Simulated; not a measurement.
# Reflectivity of Tl

Tl (space group P6₃/mmc, No. 194), with a = 3.456 Å and c = 5.525 Å. The run used r²SCAN, for independent particles, on a mesh of 15 × 15 × 7 k-points. The carriers enter as a Drude term with a damping of 0.05 eV, which is set by hand. The field points across the optic axis.

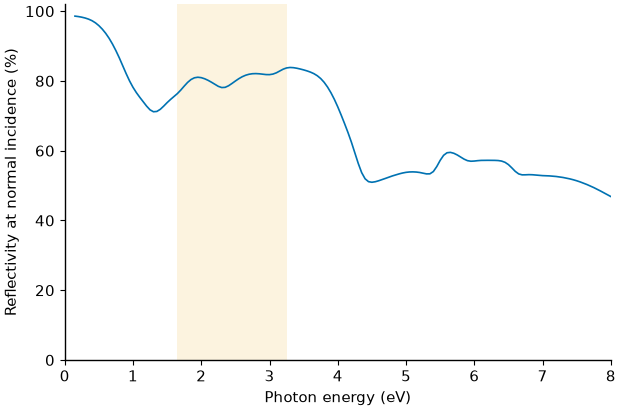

At 0.5 eV the metal reflects 96 % of the light. Within the visible range (shaded) the value runs between 76 and 84 %. Reflectivity falls under one half at 7.7 eV. The carriers alone would have a plasma energy of 7.5 eV; transitions between bands shape the curve as well.

Local fields are left out. Spin–orbit coupling, sizeable for Tl, isn't included.

Values given without a source come from calculations.

Measured cost: 61 s on 4 threads of Intel Xeon at 2.70GHz, shared host (SCF and optical response, r2SCAN, Tl, 2 atoms, k-mesh 10×10×6, cutoff 500 eV, dense mesh 15×15×7).
